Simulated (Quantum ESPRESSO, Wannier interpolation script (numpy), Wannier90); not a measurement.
# Ti: Hall response under strain, part 2 of 2

Aim: follow the Hall conductivities of Ti as the cell is strained.

Quantum ESPRESSO and Wannier90; PBE, plane waves, spinors with spin–orbit coupling; Wannier interpolation.

So far. Step 6 (Sums over the zone): On the meshes from coarse to fine the spin Hall component z:xy at 300 K reads -28, -30 and -32 (hbar/e) S/cm. The last step changes it by about 5 %, in the same direction as the step before and not much less, so it is still drifting. Step 7 (The state with spin–orbit coupling, Quantum ESPRESSO): The run, held to time reversal, converged; its Fermi energy lies at 13.20 eV on this program's zero.

## 9. Interpolation on dense meshes

Level of this step: Wannier interpolation of PBE plane-wave DFT on spinors with spin-orbit coupling, PseudoDojo norm-conserving fully relativistic potentials; rigid bands, intrinsic parts (Wannier interpolation script (numpy)).

The same sums are made on Wannier90's model.

The input, berry.in:

```
seed = w
model = wannier90
reduce_mesh = true
fermi_energy = 13.19605
temperature = 300
threads = 4
electrons = 8
meshes = 25 25 15  55 55 33  80 80 48
outer_window = 6.83 51.24
frozen_window = 6.83 16.2
l_leaves_out = 2 5  # p shells of the metals
broadening = 0.1
```

Started as:

```
python berry.py berry.in
```

Output:

```text
Wannier interpolation of Berry-phase quantities

 bands 74, functions 36, k-points 75 (5 5 3), neighbours 8
 states in the outer window: 64 to 72; frozen: 14 to 20
 subspace: Omega_I = 29.4641 A^2 [...]; least singular value of the projections 1.31e-01; [...]; share on the trial orbitals 0.9936
 total spread 50.5135 A^2
   n      centre (A)                     spread (A^2)
   1    0.0000    1.7383    1.1232     2.0854
   2    0.0000    1.7383    1.1232     2.0854
   3    0.0000    1.7383    1.1232     2.3135
   4    0.0000    1.7383    1.1232     2.3135
   5    0.0000    1.7723    1.1232     2.0976
   6    0.0000    1.7723    1.1232     2.0976
[...]
sums are averaged over 48 operations of the point group (24 with time reversal)
 Fermi level of the model for 8 electrons at 300 K: 13.2042 eV (+8 meV from the typed one)
 model ready after 4 s

 anomalous Hall conductivity at the Fermi level (S/cm)
   mesh            T = 0: yz          zx          xy    |  T: yz          zx          xy       seconds   points summed
   25   25   15          0.0         0.0         0.0  |         0.0         0.0         0.0       5.3      9375
   55   55   33          0.0         0.0         0.0  |         0.0         0.0         0.0       4.0      7200
   80   80   48          0.0         0.0         0.0  |         0.0         0.0         0.0      10.9     20250
 mesh 25 25 15: spin Hall z:xy x:yz y:zx     -17.8     -14.6     -12.5; orbital    3100.7    4944.3    3962.3; Nernst   0.000   0.000   0.000
 mesh 55 55 33: spin Hall z:xy x:yz y:zx     -25.7     -14.4     -12.6; orbital    3099.9    4952.5    3970.2; Nernst   0.000   0.000   0.000
 mesh 80 80 48: spin Hall z:xy x:yz y:zx     -25.0     -16.4     -12.9; orbital    3098.3    4949.1    3979.9; Nernst   0.000   0.000   0.000
 largest part removed by the averaging on the shifted mesh 25 25 15 (noise of model and mesh): ahc 0, shc 1, ohc 112

 at the Fermi level, T = 300 K: states below 8.000, density of states 1.894 /eV a cell
[...]
plasma energies xx yy zz (eV):    4.011    4.011    3.477
[...]
spin Hall conductivity ((hbar/e) S/cm); rows current, columns field
   x         0.0        0.0        0.0
             0.0        0.0      -16.4
             0.0       12.9        0.0
   y         0.0        0.0       16.4
             0.0        0.0        0.0
           -12.9        0.0        0.0
   z         0.0      -25.0        0.0
            25.0        0.0        0.0
             0.0        0.0        0.0
 orbital (atom-centred) Hall conductivity ((hbar/e) S/cm); rows current, columns field
   x         0.0        0.0        0.0
             0.0        0.0     4949.1
             0.0    -3979.9        0.0
   y         0.0        0.0    -4949.1
             0.0        0.0        0.0
          3979.9        0.0        0.0
   z         0.0     3098.3        0.0
         -3098.3        0.0        0.0
             0.0        0.0        0.0
[...]
done after 24 s
```

It took 24 s on 4 threads of Intel Xeon 6975P-C (Granite Rapids), shared host; peak memory 0.42 GiB; 91 s of CPU time.

The model follows the run's bands within 1.5 eV of the Fermi energy to 17 meV r.m.s. and 144 meV at worst, inside the 50 and 400 meV that were set as limits.

On the meshes from coarse to fine the spin Hall component z:xy at 300 K reads -18, -26 and -25 (hbar/e) S/cm. The value is small, and the last step changes it by about 0.7.

## 10. The other members

The remaining members follow the same steps, on meshes that follow the cell. Their meshes and the values on the three meshes of the zone sum are listed; a run whose values don't stand shows the reason.

| run | SCF mesh | Wannier mesh | finest sum | spin Hall value on the three meshes |
| --- | --- | --- | --- | --- |
| axial strain -0.020 | 8×8×5 | 5×5×3 | 80×80×48 | -27, -33, -34 |
| axial strain +0.020 | 8×8×5 | 5×5×3 | 80×80×48 | -17, -26, -25 |
| axial strain +0.040 | 8×8×5 | 6×6×3 | 84×84×42 | -42, -32, -32 |

## 11. The runs together

| run | spin Hall conductivity ((hbar/e) S/cm) | miss along the path near the Fermi energy, r.m.s. (eV) |
| --- | --- | --- |
| unstrained | -32 | 0.0165 |
| axial strain -0.040 | -25 | 0.0172 |
| axial strain -0.020 | -34 | 0.0149 |
| axial strain +0.020 | -25 | 0.017 |
| axial strain +0.040 | -32 | 0.0138 |

The runs together, line z:xy. Table of spin Hall conductivity, z:xy by shift of the Fermi energy, zero at the neutral filling; values in (hbar/e) S/cm:

| shift of the Fermi energy (eV) | unstrained | axial strain -0.040 | axial strain -0.020 | axial strain +0.020 | axial strain +0.040 |
| --- | --- | --- | --- | --- | --- |
| -1.50 | 114 | 153 | 171 | 86.6 | 92.7 |
| -1.25 | 112 | 69 | 103 | 118 | 126 |
| -1.00 | -10.7 | -7.6 | -21.2 | 30.6 | 76.1 |
| -0.75 | 13.2 | 9.5 | 10.3 | 33 | 24.7 |
| -0.50 | -2.2 | -8.1 | -5.5 | 1 | 8 |
| -0.25 | -58.8 | -40.8 | -57.6 | -53.4 | -48.3 |
| 0.00 | -32.0 | -25.0 | -34.1 | -25.3 | -32.1 |
| 0.25 | 58.2 | 48.1 | 63.5 | 37.9 | 4.8 |
| 0.50 | -93.6 | -231 | -242 | -81.5 | -46 |
| 0.75 | -308 | -246 | -226 | -327 | -299 |
| 1.00 | -44.6 | -60 | 1.9 | -146 | -246 |
| 1.25 | -189 | -306 | -248 | -215 | -215 |
| 1.50 | -59.3 | -30.2 | -32.9 | -85.2 | -40.4 |

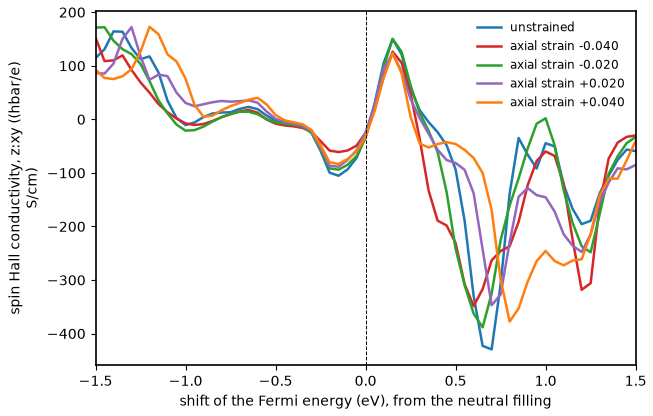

Spin Hall conductivity, z:xy, plotted against shift of the Fermi energy.

The three components z:xy, x:yz and y:zx, in (ħ/e) S/cm:

| run | z:xy | x:yz | y:zx |
| --- | --- | --- | --- |
| unstrained | -32 | -20 | -15 |
| axial strain -0.040 | -25 | -16 | -13 |
| axial strain -0.020 | -34 | -19 | -14 |
| axial strain +0.020 | -25 | -24 | -19 |
| axial strain +0.040 | -32 | -28 | -24 |

## 12. A fit, tried on a run left out

If no state crosses the Fermi energy abruptly, the value should move smoothly with the strain ε, and a parabola σ = c0 + c1 ε + c2 ε² should hold the slope and its change. Runs flagged as in doubt, or whose last mesh step exceeds 10 %, are not used. The run “unstrained” is left out of the fit.

| ε | computed ((hbar/e) S/cm) | fit | residual |
| --- | --- | --- | --- |
| -0.040 | -25 | -27 | 2 |
| -0.020 | -34 | -29 | -5 |
| 0.020 | -25 | -30 | 5 |
| 0.040 | -32 | -29 | -3 |

Least squares gives c0 = -29.83, c1 = -25 and c2 = 833.3 (hbar/e) S/cm, with an r.m.s. residual of 4.0. At ε = 0.000 the fit gives (-29.83) + (-25) × (0.000) + (833.3) × (0.000)² = -30, and the run left out has -32.

## 13. Summary of results

```json
{
  "spin Hall conductivity z:xy, unstrained": "-32 (hbar/e) S/cm",
  "spin Hall conductivity z:xy, axial strain -0.040": "-25 (hbar/e) S/cm",
  "spin Hall conductivity z:xy, axial strain -0.020": "-34 (hbar/e) S/cm",
  "spin Hall conductivity z:xy, axial strain +0.020": "-25 (hbar/e) S/cm",
  "spin Hall conductivity z:xy, axial strain +0.040": "-32 (hbar/e) S/cm"
}
```

**Reading.** The component that moves most, x:yz, spans -28 to -16 (ħ/e) S/cm over the 5 runs whose values stand, and z:xy spans -34 to -25. Atoms moved with the cell and were not relaxed. The residuals aren't small against the spread, which can be noise of the meshes and models or real steps; the runs don't tell which. The fit misses the run left out by 2 (hbar/e) S/cm, against a spread of 9 over the series. All runs share the errors of the recipe, which such a test can't show. Axial strain changes the main axis by the stated share at fixed volume. Only the intrinsic part is computed; wherever there are carriers, scattering adds side-jump and skew parts of either sign.

[Logs and program files are shortened in this print: banners, set-up blocks, solver, clock and traceback lines can be left out without a mark of their own.]

[Logs are printed without paths, hosts, clocks, repeated set-up lines and the standing remarks that a program may print on its own settings, such as how far it seeks lower states.]

[Hosts, paths, dates, database ids (printed as entryN), source tags and the programs' standing remarks are cut or masked in the printed files.]

[Where a cell is said to come from a database of computed structures, the database is the Materials Project.]

[Lattice constants of own cells that a recipe calls measured were typed without a cited source.]

[This study's Quantum ESPRESSO runs used version 7.5.]
